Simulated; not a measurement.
Run report: Al3F4 (charge −1), geometry relaxation

Al3F4, charge −1, computed with RKS PBE0-D4/def2-SVPD.

The geometry: GFN1-xTB start.

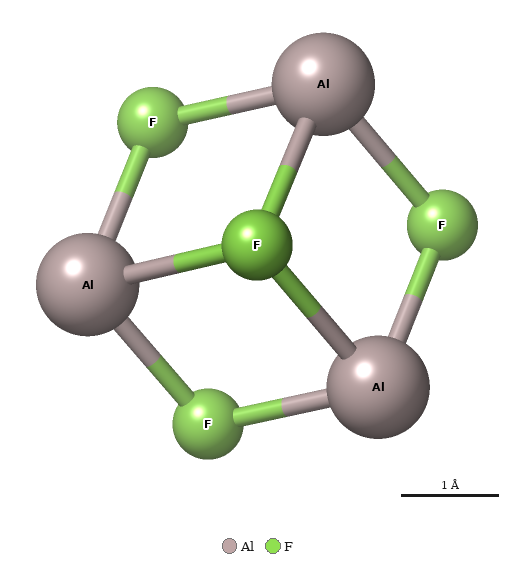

**Figure 1.** The structure as given in the input (ball-and-stick view, seen on its broad side). Sticks mark near contacts. Bond lengths as drawn: Al–F 2.03 to 2.15 Å.

## The input
```yaml
crystal:
  periodic: [false, false, false]
  atoms:
    - {symbol: Al, position_ang: [1.775910, -0.474080, -0.266410]}
    - {symbol: Al, position_ang: [-0.452560, 1.804010, 0.028020]}
    - {symbol: Al, position_ang: [-1.127290, -1.213050, 0.839900]}
    - {symbol: F, position_ang: [-1.903250, 0.388120, -0.147110]}
    - {symbol: F, position_ang: [0.310050, -1.876860, -0.439700]}
    - {symbol: F, position_ang: [0.408830, 0.239040, 1.228130]}
    - {symbol: F, position_ang: [0.988310, 1.132810, -1.242830]}
basis:
  gaussian: {orbitals: def2-SVPD}
total_charge: -1
hamiltonian: {xc: pbe0, dispersion: d4}
scf: {lower_state_search: "off"}
output: {orbitals: {seedname: orbitals}}
relax: {f_tol: 0.02, max_steps: 100}
```

Machine: 4 threads of Arm Neoverse N1, 23 GiB of memory available, shared host.

Launch command:
```bash
dft run in.yaml --threads 4 --pin off --events-out ev --progress --plain --max-ram 4787MiB
```

## What the program printed
```
Functional definition: PBE0
  name "PBE0"
  cite "Adamo & Barone, J. Chem. Phys. 110, 6158 (1999) doi:10.1063/1.478522"
  cite "Perdew, Burke & Ernzerhof, Phys. Rev. Lett. 77, 3865 (1996) doi:10.1103/PhysRevLett.77.3865"
  parent pbe
  parameter a = 0.25
  parameter kappa = 0.804
  parameter beta = 0.06672455060314922
  exchange = (1 - a)*pbe_x(kappa = kappa, mu = beta*pi^2/3) + a*exact_x
  correlation = pbe_c(beta = beta)
these checks for a lower state are left out or cut short: stability, starts, cluster_reference, orbital_swaps, neighbouring_geometries, increment
1475 factors; their error is unknown
mean field evaluation 1: about -30633.0881 eV, gradient 2.2e1 eV
mean field evaluation 2: about -30632.4273 eV, gradient 3.2e1 eV
mean field evaluation 4: about -30633.9821 eV, gradient 9.4e-1 eV
mean field evaluation 8: about -30634.2399 eV, gradient 2.3e-2 eV
mean field evaluation 16: about -30634.2399 eV, gradient 1.3e-5 eV
mean field -30634.23993307 eV, -1125.7875529067 hartree, gradient 2.4e-6 eV, S^2 0.000000; 0 other end points of the search recorded, 0 dependent functions left out
the calculation of the forces begins
reference -30634.23996744 eV, -1125.7875541697 hartree; 38, 38 occupied and 126, 126 virtual orbitals, 1475 factors
relax step   1: F+E_penalty+E_count = -30634.43651238 eV  Δ(F+E_penalty+E_count) = +0.000e0 eV  max|allowed force component| = 1.469e0 eV/Å  Δτ_max = 0.0000 Å  (16 SCF iters, accepted)
these checks for a lower state are left out or cut short: stability, starts, cluster_reference, orbital_swaps, neighbouring_geometries, increment
1475 factors; their error is unknown
mean field -30634.49062409 eV, -1125.7967656316 hartree, gradient 1.3e-6 eV, S^2 0.000000; 0 other end points of the search recorded, 0 dependent functions left out
the calculation of the forces begins
reference -30634.49065707 eV, -1125.7967668437 hartree; 38, 38 occupied and 126, 126 virtual orbitals, 1475 factors
relax step   2: F+E_penalty+E_count = -30634.73117048 eV  Δ(F+E_penalty+E_count) = -2.947e-1 eV  max|allowed force component| = 1.691e0 eV/Å  Δτ_max = 0.1967 Å  (23 SCF iters, accepted)
these checks for a lower state are left out or cut short: stability, starts, cluster_reference, orbital_swaps, neighbouring_geometries, increment
1475 factors; their error is unknown
mean field evaluation 32: about -30634.8523 eV, gradient 4.3e-5 eV
mean field -30634.85230301 eV, -1125.8100570868 hartree, gradient 2.8e-6 eV, S^2 0.000000; 0 other end points of the search recorded, 0 dependent functions left out
the calculation of the forces begins
reference -30634.85233565 eV, -1125.8100582864 hartree; 38, 38 occupied and 126, 126 virtual orbitals, 1475 factors
relax step   3: F+E_penalty+E_count = -30635.05854582 eV  Δ(F+E_penalty+E_count) = -3.274e-1 eV  max|allowed force component| = 4.019e-1 eV/Å  Δτ_max = 0.1366 Å  (23 SCF iters, accepted)
these checks for a lower state are left out or cut short: stability, starts, cluster_reference, orbital_swaps, neighbouring_geometries, increment
1475 factors; their error is unknown
mean field -30634.94994592 eV, -1125.8136453975 hartree, gradient 1.3e-6 eV, S^2 0.000000; 0 other end points of the search recorded, 0 dependent functions left out
the calculation of the forces begins
reference -30634.94997870 eV, -1125.8136466024 hartree; 38, 38 occupied and 126, 126 virtual orbitals, 1475 factors
relax step   4: F+E_penalty+E_count = -30635.14579958 eV  Δ(F+E_penalty+E_count) = -8.725e-2 eV  max|allowed force component| = 9.287e-2 eV/Å  Δτ_max = 0.0826 Å  (25 SCF iters, accepted)
these checks for a lower state are left out or cut short: stability, starts, cluster_reference, orbital_swaps, neighbouring_geometries, increment
1475 factors; their error is unknown
mean field -30634.95176419 eV, -1125.8137122178 hartree, gradient 1.3e-6 eV, S^2 0.000000; 0 other end points of the search recorded, 0 dependent functions left out
the calculation of the forces begins
reference -30634.95179707 eV, -1125.8137134261 hartree; 38, 38 occupied and 126, 126 virtual orbitals, 1475 factors
relax step   5: F+E_penalty+E_count = -30635.14739574 eV  Δ(F+E_penalty+E_count) = -1.596e-3 eV  max|allowed force component| = 3.388e-2 eV/Å  Δτ_max = 0.0107 Å  (21 SCF iters, accepted)
these checks for a lower state are left out or cut short: stability, starts, cluster_reference, orbital_swaps, neighbouring_geometries, increment
1475 factors; their error is unknown
mean field -30634.95191551 eV, -1125.8137177788 hartree, gradient 1.4e-6 eV, S^2 0.000000; 0 other end points of the search recorded, 0 dependent functions left out
the calculation of the forces begins
reference -30634.95194837 eV, -1125.8137189865 hartree; 38, 38 occupied and 126, 126 virtual orbitals, 1475 factors
relax step   6: F+E_penalty+E_count = -30635.14746223 eV  Δ(F+E_penalty+E_count) = -6.648e-5 eV  max|allowed force component| = 1.313e-2 eV/Å  Δτ_max = 0.0065 Å  (21 SCF iters, accepted)
```

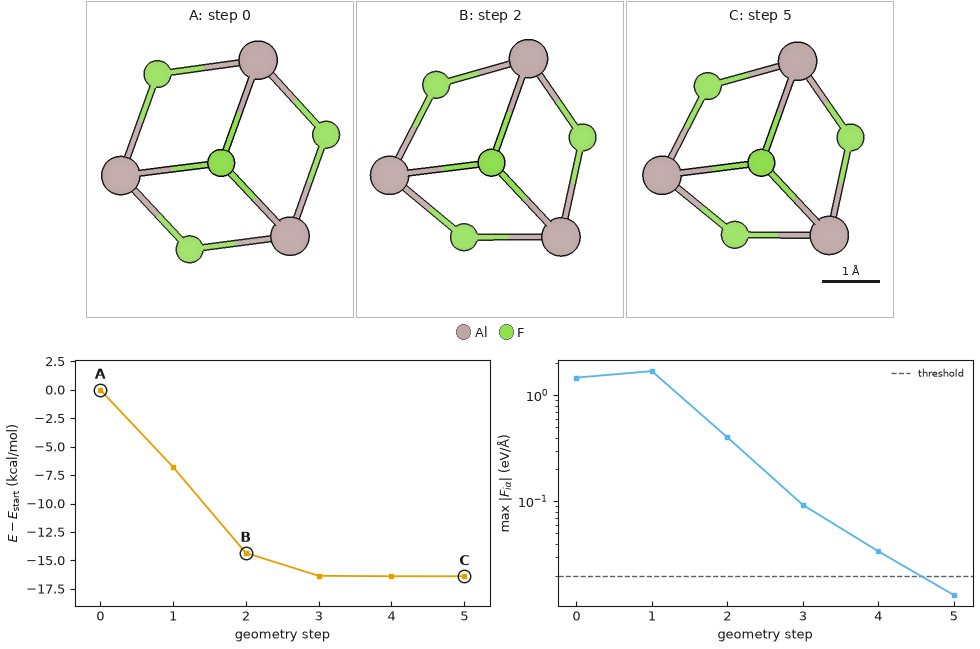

**Figure 2.** Frames of the relaxation (ball-and-stick view, seen on its broad side) above the curves, on which the letters mark them (the first geometry is step 0 here and step 1 in the log).

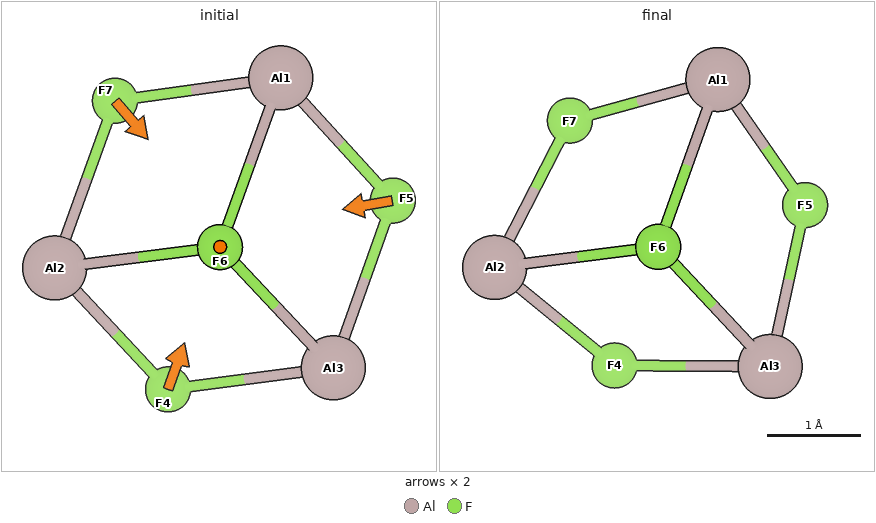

**Figure 3.** Before (left) and after (right) the relaxation, at one scale (ball-and-stick view, seen on its broad side). The orange arrows give the displacements, magnified 2 times. The largest moves after the best rigid fit, 0.28 Å, are those of F4, F5 and F7. By element the largest moves are F 0.28 Å, Al 0.02 Å. Among the contacts that change: Al1–F5 2.036 → 1.910 Å, Al2–F4 2.035 → 1.910 Å, Al1–F6 2.147 → 2.099 Å. Among the angles that change: F4–Al2–F7 102.8° → 89.9°, Al1–F5–Al3 103.3° → 111.7°, Al1–F7–Al2 103.6° → 111.7°. After 5 geometry steps the energy has fallen by 16.4 kcal/mol. Largest force component: 1.5 eV/Å at the start, 0.013 eV/Å at the end. (Atoms are counted from 1 in the order of the input.)

```
Total energy: -30635.14749509 eV, -1125.8209051958 hartree
Atom 0 at     1.759547    -0.465169    -0.257202 Å, force     0.002096    -0.001724    -0.004701 eV/Å
Atom 1 at    -0.442890     1.783880     0.034298 Å, force    -0.002061     0.002879    -0.003401 eV/Å
Atom 2 at    -1.113945    -1.199600     0.835835 Å, force    -0.003599    -0.003161    -0.002458 eV/Å
Atom 3 at    -1.641178     0.315434    -0.201182 Å, force     0.002377    -0.001240    -0.001647 eV/Å
Atom 4 at     0.238490    -1.604158    -0.450892 Å, force    -0.001004     0.002722    -0.000941 eV/Å
Atom 5 at     0.388313     0.227289     1.173433 Å, force     0.004200     0.002918     0.013131 eV/Å
Atom 6 at     0.811663     0.942314    -1.134290 Å, force    -0.002009    -0.002393     0.000018 eV/Å
Dipole moment:    -0.090548    -0.052438    -0.273134 e Å
Checks for a lower state left out: stability, starts, cluster_reference, orbital_swaps, neighbouring_geometries, increment
```

## Trajectory as extended XYZ (Å, eV, eV/Å), 6 frames, from step=1 to step=6
```
7
Properties=species:S:1:pos:R:3:forces:R:3 step=1 energy=-30634.43651
Al    1.7759   -0.4741   -0.2664    0.0809  -0.0865  -0.2940
Al   -0.4526    1.8040    0.0280   -0.1177   0.1163  -0.2715
Al   -1.1273   -1.2130    0.8399   -0.1996  -0.1752  -0.1864
F    -1.9033    0.3881   -0.1471    1.4686  -0.2568   0.2655
F     0.3100   -1.8769   -0.4397   -0.1801   1.4351   0.4888
F     0.4088    0.2390    1.2281   -0.3622  -0.2193  -1.0846
F     0.9883    1.1328   -1.2428   -0.6899  -0.8137   1.0822
7
Properties=species:S:1:pos:R:3:forces:R:3 step=2 energy=-30634.73117
Al    1.8924   -0.4998   -0.2715   -1.6908   0.3536  -0.1071
Al   -0.4757    1.9180    0.0413    0.2906  -1.6580  -0.3726
Al   -1.1960   -1.2876    0.9054    0.8893   1.0037  -1.0933
F    -1.7183    0.3438   -0.1572    0.1636   0.0294   0.2413
F     0.2702   -1.6890   -0.4195    0.0634   0.1323   0.2517
F     0.3474    0.2014    1.0451    0.2594   0.1530   0.7866
F     0.8801    1.0131   -1.1435    0.0244  -0.0140   0.2934
7
Properties=species:S:1:pos:R:3:forces:R:3 step=3 energy=-30635.05855
Al    1.7781   -0.4888   -0.3297    0.1118   0.0717   0.3919
Al   -0.4772    1.8151   -0.0349    0.1299   0.0594   0.3783
Al   -1.1623   -1.2406    0.7885    0.1438   0.0788   0.3781
F    -1.6558    0.3388   -0.1280   -0.1721  -0.0541  -0.3732
F     0.2700   -1.6300   -0.3848   -0.1153  -0.1193  -0.3799
F     0.3897    0.2239    1.1730    0.0024  -0.0014   0.0066
F     0.8574    0.9815   -1.0840   -0.1005  -0.0351  -0.4019
7
Properties=species:S:1:pos:R:3:forces:R:3 step=4 energy=-30635.14580
Al    1.7588   -0.4661   -0.2570    0.0054   0.0101   0.0230
Al   -0.4455    1.7872    0.0294    0.0115  -0.0123   0.0238
Al   -1.1133   -1.2006    0.8351    0.0071   0.0117   0.0220
F    -1.6298    0.3138   -0.2013   -0.0929   0.0149  -0.0257
F     0.2357   -1.5939   -0.4508    0.0069  -0.0904  -0.0430
F     0.3892    0.2235    1.1723    0.0238   0.0180   0.0761
F     0.8048    0.9362   -1.1277    0.0381   0.0481  -0.0762
7
Properties=species:S:1:pos:R:3:forces:R:3 step=5 energy=-30635.14740
Al    1.7596   -0.4655   -0.2583    0.0012   0.0013   0.0045
Al   -0.4434    1.7841    0.0331    0.0018   0.0002   0.0052
Al   -1.1145   -1.2001    0.8350    0.0014   0.0014   0.0045
F    -1.6404    0.3149   -0.2024    0.0078  -0.0005   0.0047
F     0.2378   -1.6031   -0.4521    0.0006   0.0070   0.0064
F     0.3903    0.2285    1.1796   -0.0111  -0.0065  -0.0339
F     0.8106    0.9413   -1.1349   -0.0018  -0.0030   0.0086
7
Properties=species:S:1:pos:R:3:forces:R:3 step=6 energy=-30635.14746
Al    1.7595   -0.4652   -0.2572    0.0021  -0.0017  -0.0047
Al   -0.4429    1.7839    0.0343   -0.0021   0.0029  -0.0034
Al   -1.1139   -1.1996    0.8358   -0.0036  -0.0032  -0.0025
F    -1.6412    0.3154   -0.2012    0.0024  -0.0012  -0.0016
F     0.2385   -1.6042   -0.4509   -0.0010   0.0027  -0.0009
F     0.3883    0.2273    1.1734    0.0042   0.0029   0.0131
F     0.8117    0.9423   -1.1343   -0.0020  -0.0024   0.0000
```

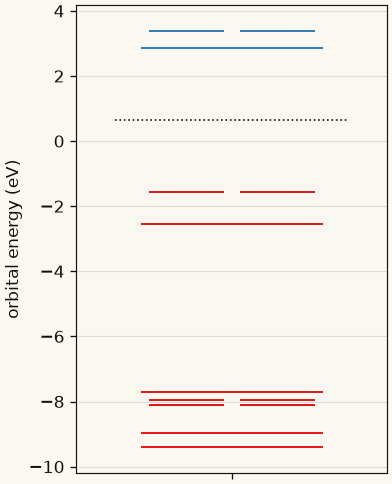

**Figure 4.** Orbital energies near the frontier; the dotted line parts filled from empty levels, and levels within 0.02 eV of each other stand side by side. Highest filled −1.57 eV, lowest empty 2.85 eV, 4.42 eV apart.

## Summary

- outcome: converged
- total energy: −30635.1475 eV
- mean-field energy: −30634.9519 eV
- dispersion energy: −0.1955 eV
- HOMO: −1.57 eV
- LUMO: 2.85 eV
- largest force (length of the vector) at the end: 0.014 eV/Å
- wall time: 29 s (CPU time 1.8 min)
- peak memory: 0.51 GiB
